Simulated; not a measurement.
CH₆BNOSi: molecular dynamics (part 1 of 2)

CH₆BNOSi, SMILES BOC=N[SiH3], computed with UKS PBE-d3bjatm/6-31G*.

The geometry comes from this level: PBE0-D4/def2-TZVP.

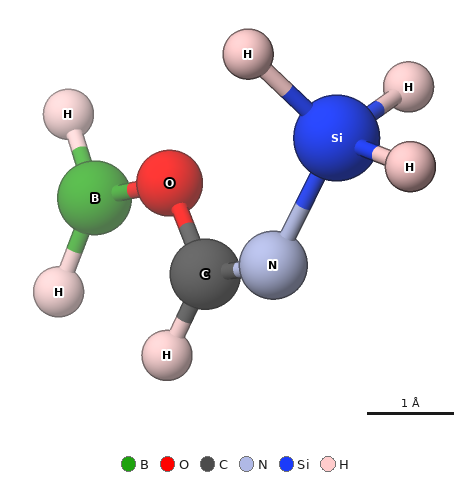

The starting structure (ball-and-stick view, seen at a tilt). Bond lengths as drawn: B–H 1.19 to 1.20 Å, B–O 1.36 Å, C–H 1.09 Å, C–N 1.24 Å, C–O 1.38 Å, H–Si 1.48 to 1.49 Å and N–Si 1.75 Å.

## Input
```yaml
crystal:
  periodic: [false, false, false]
  atoms:
    - {symbol: B, position_ang: [-2.020113, 0.679086, 0.949728]}
    - {symbol: O, position_ang: [-0.779476, 0.374860, 0.488770]}
    - {symbol: C, position_ang: [-0.596836, -0.541869, -0.523594]}
    - {symbol: N, position_ang: [0.515458, -0.857115, -0.975857]}
    - {symbol: Si, position_ang: [2.051084, -0.221915, -0.437539]}
    - {symbol: H, position_ang: [-2.977920, 0.142295, 0.468719]}
    - {symbol: H, position_ang: [-2.083123, 1.483120, 1.826971]}
    - {symbol: H, position_ang: [-1.542410, -0.959954, -0.883833]}
    - {symbol: H, position_ang: [2.271279, -0.521060, 1.001853]}
    - {symbol: H, position_ang: [3.109330, -0.881012, -1.237727]}
    - {symbol: H, position_ang: [2.118127, 1.246764, -0.656993]}
basis:
  gaussian: {orbitals: "6-31G*"}
magnetization: {spin_polarized: true, initial_magnetization: 0}
hamiltonian: {xc: {name: PBE}, dispersion: d3bjatm}
md: {timestep: 0.5 fs, n_steps: 30, ensemble: nvt_langevin, temperature: 300, initial_velocities: maxwell_boltzmann, friction: 0.01, seed: 428}
```

Run as:
```bash
dft run in.yaml --threads 4 --pin off --events-out ev --progress --plain --max-ram 10444MiB
```

## Output
```
Functional definition: PBE
  name "PBE"
  cite "Perdew, Burke & Ernzerhof, Phys. Rev. Lett. 77, 3865 (1996) doi:10.1103/PhysRevLett.77.3865"
  parent pbe
  parameter kappa = 0.804
  parameter beta = 0.06672455060314922
  exchange = pbe_x(kappa = kappa, mu = beta*pi^2/3)
  correlation = pbe_c(beta = beta)
1093 factors; their error is unknown
mean field evaluation 1: about -13207.4316 eV, gradient 4.3e1 eV
mean field evaluation 2: about -13139.2971 eV, gradient 9.6e1 eV
mean field evaluation 4: about -13213.9682 eV, gradient 1.3e1 eV
mean field evaluation 8: about -13214.8481 eV, gradient 2.2e-1 eV
mean field evaluation 16: about -13214.7669 eV, gradient 9.7e-5 eV
mean field -13214.76686896 eV, -485.6337251436 hartree, gradient 4.1e-5 eV, S^2 0.000000; 0 other end points of the search recorded, 0 dependent functions left out
the calculation of the forces begins
reference -13214.76690520 eV, -485.6337264753 hartree; 23, 23 occupied and 68, 68 virtual orbitals, 1093 factors
md step     0: t =     0.00 fs  T =   272.7 K  F+E_penalty+E_count = -13214.97941531 eV  E_kin = 0.387780 eV  (31 SCF iters)
these checks for a lower state are left out or cut short: starts, cluster_reference, orbital_swaps, neighbouring_geometries, increment
1093 factors; their error is unknown
mean field -13214.77649204 eV, -485.6340787851 hartree, gradient 1.6e-5 eV, S^2 0.000000; 0 other end points of the search recorded, 0 dependent functions left out
the calculation of the forces begins
reference -13214.77652829 eV, -485.6340801173 hartree; 23, 23 occupied and 68, 68 virtual orbitals, 1093 factors
md step     1: t =     0.50 fs  T =   282.5 K  F+E_penalty+E_count = -13214.98875244 eV  E_kin = 0.401697 eV  (34 SCF iters)
[... from here on the SCF iterations and repeated set-up lines of each step are left out, up to the last step ...]
md step     2: t =     1.00 fs  T =   274.6 K  F+E_penalty+E_count = -13214.98587846 eV  E_kin = 0.390441 eV  (33 SCF iters)
md step     3: t =     1.50 fs  T =   263.3 K  F+E_penalty+E_count = -13214.97147339 eV  E_kin = 0.374306 eV  (34 SCF iters)
md step     4: t =     2.00 fs  T =   236.8 K  F+E_penalty+E_count = -13214.94845147 eV  E_kin = 0.336643 eV  (34 SCF iters)
md step     5: t =     2.50 fs  T =   215.4 K  F+E_penalty+E_count = -13214.92069869 eV  E_kin = 0.306327 eV  (34 SCF iters)
md step     6: t =     3.00 fs  T =   193.6 K  F+E_penalty+E_count = -13214.89035160 eV  E_kin = 0.275223 eV  (34 SCF iters)
md step     7: t =     3.50 fs  T =   179.0 K  F+E_penalty+E_count = -13214.85999256 eV  E_kin = 0.254543 eV  (34 SCF iters)
md step     8: t =     4.00 fs  T =   167.3 K  F+E_penalty+E_count = -13214.83132538 eV  E_kin = 0.237889 eV  (35 SCF iters)
md step     9: t =     4.50 fs  T =   162.3 K  F+E_penalty+E_count = -13214.80668521 eV  E_kin = 0.230729 eV  (35 SCF iters)
md step    10: t =     5.00 fs  T =   148.5 K  F+E_penalty+E_count = -13214.78766345 eV  E_kin = 0.211095 eV  (35 SCF iters)
md step    11: t =     5.50 fs  T =   137.2 K  F+E_penalty+E_count = -13214.77437105 eV  E_kin = 0.195109 eV  (35 SCF iters)
md step    12: t =     6.00 fs  T =   124.5 K  F+E_penalty+E_count = -13214.76672740 eV  E_kin = 0.177059 eV  (35 SCF iters)
md step    13: t =     6.50 fs  T =   131.2 K  F+E_penalty+E_count = -13214.76353503 eV  E_kin = 0.186537 eV  (35 SCF iters)
md step    14: t =     7.00 fs  T =   130.0 K  F+E_penalty+E_count = -13214.76478873 eV  E_kin = 0.184853 eV  (35 SCF iters)
md step    15: t =     7.50 fs  T =   135.8 K  F+E_penalty+E_count = -13214.76915095 eV  E_kin = 0.193092 eV  (35 SCF iters)
md step    16: t =     8.00 fs  T =   144.9 K  F+E_penalty+E_count = -13214.77329637 eV  E_kin = 0.206058 eV  (35 SCF iters)
md step    17: t =     8.50 fs  T =   148.8 K  F+E_penalty+E_count = -13214.77460792 eV  E_kin = 0.211632 eV  (35 SCF iters)
md step    18: t =     9.00 fs  T =   142.5 K  F+E_penalty+E_count = -13214.77303490 eV  E_kin = 0.202652 eV  (33 SCF iters)
md step    19: t =     9.50 fs  T =   140.7 K  F+E_penalty+E_count = -13214.76941765 eV  E_kin = 0.200079 eV  (35 SCF iters)
md step    20: t =    10.00 fs  T =   141.6 K  F+E_penalty+E_count = -13214.76461148 eV  E_kin = 0.201339 eV  (35 SCF iters)
md step    21: t =    10.50 fs  T =   133.1 K  F+E_penalty+E_count = -13214.76073591 eV  E_kin = 0.189259 eV  (35 SCF iters)
md step    22: t =    11.00 fs  T =   124.9 K  F+E_penalty+E_count = -13214.75877849 eV  E_kin = 0.177526 eV  (35 SCF iters)
md step    23: t =    11.50 fs  T =   123.1 K  F+E_penalty+E_count = -13214.75929152 eV  E_kin = 0.174988 eV  (35 SCF iters)
md step    24: t =    12.00 fs  T =   135.1 K  F+E_penalty+E_count = -13214.76174834 eV  E_kin = 0.192096 eV  (34 SCF iters)
md step    25: t =    12.50 fs  T =   121.7 K  F+E_penalty+E_count = -13214.76564541 eV  E_kin = 0.173076 eV  (35 SCF iters)
md step    26: t =    13.00 fs  T =   121.1 K  F+E_penalty+E_count = -13214.77255523 eV  E_kin = 0.172122 eV  (35 SCF iters)
md step    27: t =    13.50 fs  T =   124.9 K  F+E_penalty+E_count = -13214.78051732 eV  E_kin = 0.177567 eV  (34 SCF iters)
md step    28: t =    14.00 fs  T =   142.0 K  F+E_penalty+E_count = -13214.78913176 eV  E_kin = 0.201937 eV  (35 SCF iters)
md step    29: t =    14.50 fs  T =   151.6 K  F+E_penalty+E_count = -13214.79936703 eV  E_kin = 0.215485 eV  (35 SCF iters)
these checks for a lower state are left out or cut short: starts, cluster_reference, orbital_swaps, neighbouring_geometries, increment
1093 factors; their error is unknown
mean field -13214.59970842 eV, -485.6275821070 hartree, gradient 1.7e-5 eV, S^2 0.000000; 0 other end points of the search recorded, 0 dependent functions left out
the calculation of the forces begins
reference -13214.59974515 eV, -485.6275834568 hartree; 23, 23 occupied and 68, 68 virtual orbitals, 1093 factors
1093 factors; their error is unknown
mean field evaluation 256: about -13214.5591 eV, gradient 5.6e0 eV
mean field -13214.59970842 eV, -485.6275821070 hartree, gradient 1.9e-5 eV, S^2 0.000000; 1 other end points of the search recorded, 0 dependent functions left out
the calculation of the forces begins
reference -13214.59974515 eV, -485.6275834568 hartree; 23, 23 occupied and 68, 68 virtual orbitals, 1093 factors
md step    30: t =    15.00 fs  T =   162.6 K  F+E_penalty+E_count = -13214.81006672 eV  E_kin = 0.231217 eV  (32 SCF iters)
```

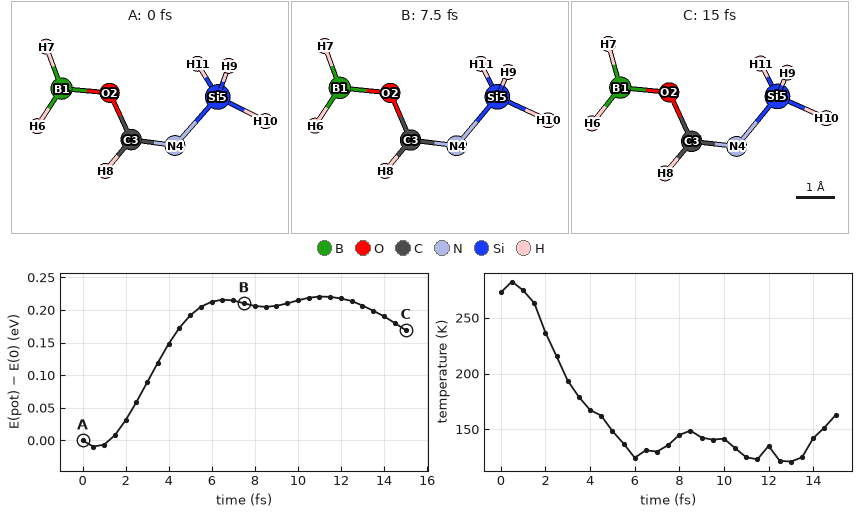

Frames of the molecular dynamics (ball-and-stick, seen at an oblique angle) above the curves, on which the letters mark them. The trajectory kept here has 31 frames over 15 fs. The temperature starts at 273 K, ranges from 121 to 283 K and averages 137 K over the second half. The potential energy ends 0.169 eV above its first value. After an unweighted best fit of the last frame on the first, the root-mean-square displacement is 0.09 Å.

```
Total energy: -13214.81010345 eV, -485.6353139817 hartree
Atom 0 at    -2.039857     0.737591     0.969402 Å, force     0.454726     0.125623     0.487389 eV/Å
Atom 1 at    -0.783746     0.396771     0.496766 Å, force    -0.543604    -0.205291    -0.639496 eV/Å
Atom 2 at    -0.603008    -0.529742    -0.601997 Å, force    -1.686611     0.327529     1.176403 eV/Å
Atom 3 at     0.512916    -0.924450    -0.964871 Å, force     0.813768     0.117782    -1.169740 eV/Å
Atom 4 at     2.049006    -0.247563    -0.430425 Å, force     0.017468    -1.169281     0.405643 eV/Å
Atom 5 at    -3.075126     0.339409     0.471572 Å, force     0.274055    -0.030302    -0.114806 eV/Å
Atom 6 at    -2.029317     1.437982     1.983209 Å, force    -0.018671    -0.276365    -0.574801 eV/Å
Atom 7 at    -1.579209    -0.918619    -0.991915 Å, force     0.381417     0.251258     0.234082 eV/Å
Atom 8 at     2.118128    -0.769901     0.960433 Å, force     0.316332     0.313347     0.376253 eV/Å
Atom 9 at     3.143150    -0.904715    -1.178284 Å, force     0.167471    -0.164185    -0.271633 eV/Å
Atom 10 at     2.241372     1.188691    -0.631389 Å, force    -0.176350     0.709884     0.090705 eV/Å
Dipole moment:    -0.145355     0.096545    -0.024809 e Å
```

## Trajectory as extended XYZ (Å, eV, eV/Å), 19 of the 31 frames kept, from step=0 to step=30
```
11
Properties=species:S:1:pos:R:3:forces:R:3 step=0 time_fs=0.0 energy=-13214.97941 temperature=272.7
B    -2.0201    0.6791    0.9497   -0.3798   0.0940   0.1358
O    -0.7795    0.3749    0.4888    0.3521   0.4552   0.4592
C    -0.5968   -0.5419   -0.5236   -0.8187  -0.0372   0.0387
N     0.5155   -0.8571   -0.9759    0.8492  -0.6152  -0.7512
Si    2.0511   -0.2219   -0.4375    0.1828   0.0796   0.0683
H    -2.9779    0.1423    0.4687   -0.1929  -0.1096  -0.0971
H    -2.0831    1.4831    1.8270    0.0110   0.1636   0.1782
H    -1.5424   -0.9600   -0.8838   -0.3206  -0.1488  -0.1289
H     2.2713   -0.5211    1.0019    0.0715  -0.0469   0.2549
H     3.1093   -0.8810   -1.2377    0.2014  -0.0975  -0.1222
H     2.1181    1.2468   -0.6570    0.0439   0.2628  -0.0356
11
Properties=species:S:1:pos:R:3:forces:R:3 step=2 time_fs=1.0 energy=-13214.98588 temperature=274.6
B    -2.0254    0.6865    0.9512   -0.1654  -0.0310   0.1309
O    -0.7759    0.3740    0.4876   -0.0658   0.6655   0.5994
C    -0.5990   -0.5347   -0.5274   -0.6921  -0.4642  -0.2124
N     0.5198   -0.8621   -0.9740    0.2967  -0.4261  -0.6773
Si    2.0503   -0.2223   -0.4376    0.7198  -0.3081   0.0024
H    -2.9867    0.1456    0.4695   -0.0838  -0.0335  -0.0822
H    -2.0970    1.4782    1.8487    0.0783   0.0641   0.0111
H    -1.5538   -0.9689   -0.8863    0.0634   0.0599  -0.0016
H     2.2558   -0.5590    1.0120    0.0701   0.0843  -0.0058
H     3.1338   -0.9014   -1.2535   -0.2286   0.1682   0.2087
H     2.1443    1.2451   -0.6712    0.0075   0.2209   0.0269
11
Properties=species:S:1:pos:R:3:forces:R:3 step=3 time_fs=1.5 energy=-13214.97147 temperature=263.3
B    -2.0282    0.6900    0.9521   -0.0716  -0.1052   0.1130
O    -0.7742    0.3732    0.4871   -0.2683   0.7676   0.6695
C    -0.6001   -0.5315   -0.5293   -0.6019  -0.6650  -0.3204
N     0.5221   -0.8646   -0.9733    0.0271  -0.3314  -0.6418
Si    2.0500   -0.2225   -0.4377    0.9516  -0.4612   0.0064
H    -2.9914    0.1470    0.4685   -0.0184   0.0124  -0.0645
H    -2.1039    1.4755    1.8594    0.1097   0.0184  -0.0684
H    -1.5585   -0.9739   -0.8871    0.2209   0.1528   0.0485
H     2.2482   -0.5776    1.0182    0.0689   0.1577  -0.1491
H     3.1455   -0.9120   -1.2599   -0.4072   0.2811   0.3444
H     2.1567    1.2456   -0.6798   -0.0109   0.1728   0.0625
11
Properties=species:S:1:pos:R:3:forces:R:3 step=5 time_fs=2.5 energy=-13214.92070 temperature=215.4
B    -2.0336    0.6964    0.9541    0.0764  -0.2258   0.0814
O    -0.7712    0.3720    0.4866   -0.6093   0.9265   0.7616
C    -0.6025   -0.5257   -0.5341   -0.3591  -1.0013  -0.4475
N     0.5264   -0.8700   -0.9723   -0.4927  -0.1420  -0.5805
Si    2.0494   -0.2226   -0.4383    1.2968  -0.6841   0.0398
H    -3.0008    0.1519    0.4648    0.1039   0.0919  -0.0278
H    -2.1175    1.4707    1.8791    0.1691  -0.0678  -0.2147
H    -1.5669   -0.9827   -0.8860    0.4541   0.2969   0.1018
H     2.2323   -0.6143    1.0279    0.0761   0.3001  -0.3843
H     3.1655   -0.9305   -1.2682   -0.6695   0.4530   0.5354
H     2.1775    1.2484   -0.6963   -0.0457   0.0528   0.1348
11
Properties=species:S:1:pos:R:3:forces:R:3 step=7 time_fs=3.5 energy=-13214.85999 temperature=179.0
B    -2.0385    0.7023    0.9565    0.2513  -0.2811   0.0838
O    -0.7690    0.3710    0.4858   -0.8915   1.0695   0.8511
C    -0.6057   -0.5208   -0.5388   -0.0236  -1.2298  -0.4896
N     0.5299   -0.8756   -0.9711   -0.9514   0.0303  -0.5421
Si    2.0491   -0.2231   -0.4389    1.5105  -0.7757   0.0927
H    -3.0074    0.1604    0.4609    0.1601   0.1308  -0.0122
H    -2.1286    1.4680    1.8978    0.2207  -0.1611  -0.3617
H    -1.5725   -0.9862   -0.8821    0.5426   0.3504   0.0849
H     2.2165   -0.6494    1.0334    0.0924   0.4253  -0.5423
H     3.1808   -0.9443   -1.2686   -0.8255   0.5567   0.6287
H     2.1962    1.2547   -0.7091   -0.0856  -0.1152   0.2066
```

Run time: the run behind this (11 atoms in its input) needed 41 s of wall time on 4 threads of Arm Neoverse V2. The host was shared with other jobs. The program was a development build.
